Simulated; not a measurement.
# CuCl: from ε₂ to the dielectric constant ε∞

Nantokite (CuCl) in the cubic space group F4̄3m; a = 5.406 Å. The program computed the response with PBEsol and spin–orbit coupling, from independent transitions between the bands, on a mesh of 12 × 12 × 12 k-points with the bands interpolated in between, with Gaussian lines of 0.17 eV full width.

By the Kramers–Kronig relation, ε₂ at all energies fixes ε₁ at zero, which with the ions held still is ε∞.

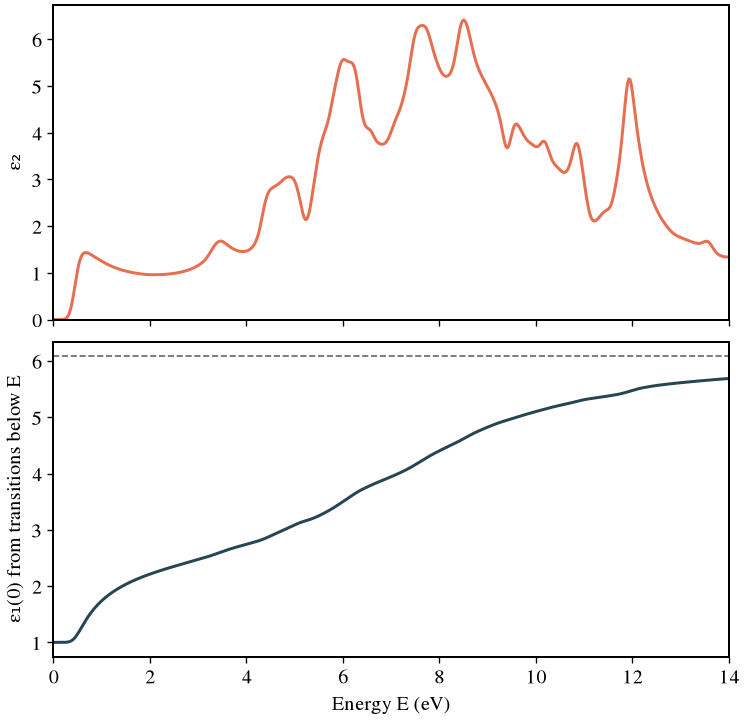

The lower curve adds up the transitions by ε₁(0) = 1 + (2/π) ∫ ε₂(E)/E dE, from zero to the energy on the axis. The dashed line marks where the run's own curve of ε₁ starts, 6.08. Half of what exceeds 1 is reached at 6.1 eV; transitions above 8 eV add 1.68. The integral ends at 5.69, so a small part comes from transitions beyond the plot. Weighted with E instead of 1/E, the same integral counts electrons: up to 14 eV it comes to 5.9 electrons for each CuCl.

Local fields, left out here, as a rule lower ε∞. Excitons are missing, so measured absorption is stronger near its onset. PBEsol as a rule gives too small a gap, and with it too large a dielectric constant.

The run (SCF, optical response and bands, PBEsol, spin-orbit, CuCl, 2 atoms, k-mesh 7×7×7, cutoff 420 eV, dense mesh 12×12×12) took 49 s on 4 threads of Arm Neoverse V2, shared host.
